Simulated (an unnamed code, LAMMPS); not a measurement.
# Settings and their price: liquid mixture of hexane and H2O at 300 K (232 atoms)

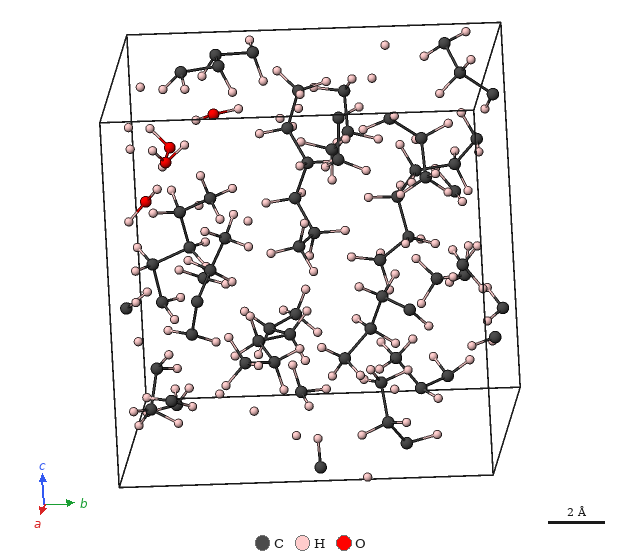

The cell (carbon dark grey, hydrogen pink, oxygen red). Bonds to atoms that aren't drawn are left out. Some periodic images of atoms are drawn too.

Density of this cell: 0.676 g/cm³. The cell holds 232 atoms: 66 C, 162 H and 4 O. Its edges and angles: a = 13.582 Å, b = 13.582 Å, c = 13.582 Å, α = 90.0°, β = 90.0°, γ = 90.0°. 11 hexane, 4 H2O placed at random, at 0.676 g/cm³; overlaps pushed apart, then 10 ps at 450 K with MMFF94 bonds, angles, torsions, charges and radii (Halgren, J. Comput. Chem. 17, 490 (1996)) in harmonic and 12-6 forms; SPC/E water (Berendsen, Grigera and Straatsma, J. Phys. Chem. 91, 6269 (1987)). Snapshot after 20 ps at 300 K and fixed volume.

Geometry: as in the input.

Reference run: Kohn-Sham DFT, PBE+D4, PAW (set soft_2), plane waves (unnamed code), cutoff 420 eV, Γ point, fixed occupations.

* r.m.s. force component: 0.8918 eV/Å
* pressure: 2.049 GPa
* gap (highest filled to lowest empty level): 5.197 eV
* SCF cycles: 9
* time: 18 s on 8 threads of Intel Xeon Platinum 8488C (Sapphire Rapids), shared host

Q: Estimate how much each variant changes the results, and its time and memory.
- charge +1 (smearing 0.025 eV, spin polarised)
- functional r2SCAN+D4 (500 eV)
- functional LDA (no dispersion)
- k-mesh 2×2×2
- cutoff 300 eV
- support functions low
- support functions high
- cutoff 600 eV

Each row is set against the plane-wave reference (Kohn-Sham DFT, PBE+D4, PAW (set soft_2), plane waves; r.m.s. force component 0.892 eV/Å). Energies are set beside the reference only for runs with its functional, potentials and electron count. The program adds a Pulay correction for the finite basis to its stress, so pressure follows the cutoff otherwise than in a code without one. Times are for 8 threads of Intel Xeon Platinum 8488C (Sapphire Rapids), shared host. The reference's time includes grids, which some other runs skip.

```csv
run,"Δ force, r.m.s. (meV/Å)",share of r.m.s. force (%),Δ energy (meV/atom),Δ pressure (GPa),Δ gap (eV),cycles,time,host memory (GiB)
reference,-,-,-,-,-,9,18 s,3.5
"charge +1 (smearing 0.025 eV, spin polarised)",83.4,9.35,-,-,-,60,95 s,6.0
functional r2SCAN+D4 (500 eV),133,14.9,-,-1.23,0.583,10,40 s,6.9
functional LDA (no dispersion),198,22.3,-,-0.846,-0.225,10,15 s,3.2
k-mesh 2×2×2,0.417,0.0468,0.0195,-6.0e-4,-0.0044,9,2.4 min,12
cutoff 300 eV,59.4,6.66,68.4,0.474,-0.0057,9,12 s,2.3
support functions low,6.53,0.732,-3.47,-0.0311,0.0022,10,94 s,6.2
support functions high,6.51,0.730,-3.48,-0.0346,1.0e-4,17,3.9 min,12
cutoff 600 eV,5.68,0.637,-2.81,-0.0268,2.0e-4,9,25 s,5.6
```

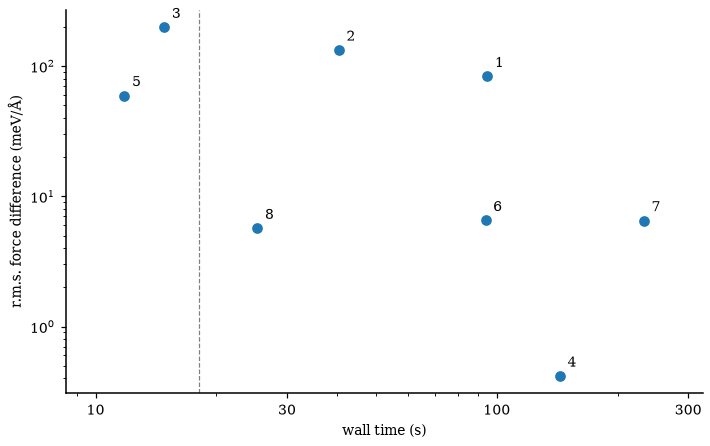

Force difference from the reference against wall time; the dashed line marks the reference's time. Points: 1 charge +1 (smearing 0.025 eV, spin polarised); 2 functional r2SCAN+D4 (500 eV); 3 functional LDA (no dispersion); 4 k-mesh 2×2×2; 5 cutoff 300 eV; 6 support functions low; 7 support functions high; 8 cutoff 600 eV.

Among the changes of functional, dispersion, potentials or spin set against this reference, functional LDA (no dispersion) moves the forces most, by 198 meV/Å r.m.s. (22 %). Among numerical settings the force difference runs from 0.42 meV/Å (k-mesh 2×2×2) to 59 meV/Å (cutoff 300 eV). At 232 atoms the fastest of the runs at a preset level, support functions low, takes roughly 5.2 times the time of plane waves (whose run also made extra analyses, so the like-for-like ratio is larger), in 10 SCF cycles against 9. Differences between support functions and plane waves include what basis error the plane-wave run still has. 

[Logs are printed without paths, hosts, clocks, repeated set-up lines and the standing remarks that a program may print on its own settings, such as how far it seeks lower states.]

[Hosts, paths, dates, database ids (printed as entryN), source tags and the programs' standing remarks are cut or masked in the printed files.]

[The MMFF94 radii named for the starting cell were scaled by 0.96; in molecules described by MMFF94, hydrogen bound to N, O or S took a small fixed 12-6 site in their place.]
